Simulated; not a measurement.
**Single-point calculation, with input and output: GeNH6 (charge +1)**

System: GeNH6, charge +1, SMILES [NH3+][GeH3].
Method: RKS PBE-D4/def2-TZVPP.

The geometry is a minimum found at another level. The geometry comes from this level: PBE0-D4/def2-TZVP.

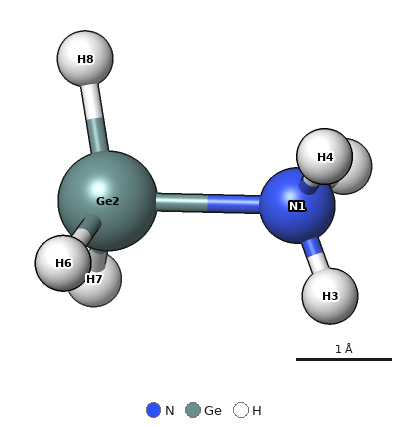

Figure 1. The structure (ball-and-stick view, seen at a tilt; atoms are numbered from 1 in the order of the input). Sticks mark near contacts.

The input
```yaml
crystal:
  periodic: [false, false, false]
  atoms:
    - {symbol: N, position_ang: [-0.341941, -0.062245, -0.908250]}
    - {symbol: Ge, position_ang: [0.365170, 0.066480, 0.969934]}
    - {symbol: H, position_ang: [-0.235271, 0.818134, -1.412579]}
    - {symbol: H, position_ang: [-1.334226, -0.298816, -0.922242]}
    - {symbol: H, position_ang: [0.145861, -0.778516, -1.446572]}
    - {symbol: H, position_ang: [-0.511383, 1.174863, 1.533441]}
    - {symbol: H, position_ang: [1.821139, 0.420635, 0.707015]}
    - {symbol: H, position_ang: [0.090661, -1.340515, 1.479252]}
basis:
  gaussian: {orbitals: def2-TZVPP}
total_charge: 1
hamiltonian: {xc: pbe, dispersion: d4}
```

Run on 2 threads of Arm Neoverse V1, 95 GiB of memory available, shared host.

Command:
```bash
dft run in.yaml --threads 2 --pin off --events-out ev --progress --plain --max-ram 4352MiB
```

Log
```
Functional definition: PBE
  name "PBE"
  cite "Perdew, Burke & Ernzerhof, Phys. Rev. Lett. 77, 3865 (1996) doi:10.1103/PhysRevLett.77.3865"
  parent pbe
  parameter kappa = 0.804
  parameter beta = 0.06672455060314922
  exchange = pbe_x(kappa = kappa, mu = beta*pi^2/3)
  correlation = pbe_c(beta = beta)
867 factors; their error is unknown
mean field evaluation 1: about -58074.3584 eV, gradient 9.3e1 eV
mean field evaluation 2: about -58042.4016 eV, gradient 1.3e2 eV
mean field evaluation 4: about -58089.4555 eV, gradient 4.5e0 eV
mean field evaluation 8: about -58089.4995 eV, gradient 2.3e-1 eV
mean field -58089.49954316 eV, -2134.7497337342 hartree, gradient 6.0e-5 eV, S^2 0.000000; 0 other end points of the search recorded, 0 dependent functions left out
reference -58089.49957762 eV, -2134.7497350007 hartree; 22, 22 occupied and 141, 141 virtual orbitals, 867 factors
Total energy: -58089.57777326 eV, -2134.7526086372 hartree
```

Summary

```tsv
quantity	value
outcome	converged
total energy	−58089.5778 eV
mean-field energy	−58089.4996 eV
dispersion energy	−0.0782 eV
SCF solution under orbital rotations	stable
wall time	1.4 s (CPU time 2.7 s)
peak memory	0.16 GiB
```
